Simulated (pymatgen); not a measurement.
# SrCu₂Sb₂: X-ray powder diffraction

SrCu₂Sb₂ is tetragonal, space group P4/nmm (No. 129). What is shown is a simulation from the crystal structure: X-rays of 0.7293 Å, from 2° to 25°, kinematic theory, B factors of 0.8 to 1.1 Å². Lines under 0.5 % of the strongest are left out.

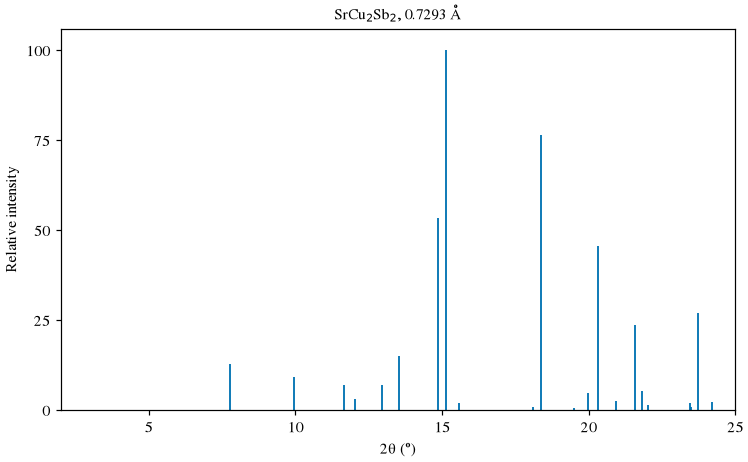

## Exercises

1. What d belongs to the highest line, at 2θ = 15.14°?
2. Where would the line at 23.72° stand with Cr Kα radiation (2.291 Å)?
3. (200) stands at 18.38° and (002) at 7.77°. What are a and c of this tetragonal cell?
4. How many lines reach a fifth of the strongest?

## Answers

1. d = λ / (2 sin θ) = 0.7293 / (2 × sin 7.570°) = 2.768 Å; the planes are (112).
2. The spacing stays at 1.775 Å, so sin θ = 2.291 / (2 × 1.775) = 0.6454 and 2θ = 80.4°.
3. (200) gives a = d√(h² + k²) = 2.283 × 2.000 = 4.57 Å; (002) gives c = 2d = 2 × 5.380 = 10.76 Å.
4. Six: at 14.9°, 15.1°, 18.4°, 20.3°, 21.6° and 23.7°.

Cost of the run (pymatgen, X-ray powder pattern, SrCu2Sb2): 6.4 s of wall time on 1 thread of AMD EPYC 7R43 (Zen 3), shared host.
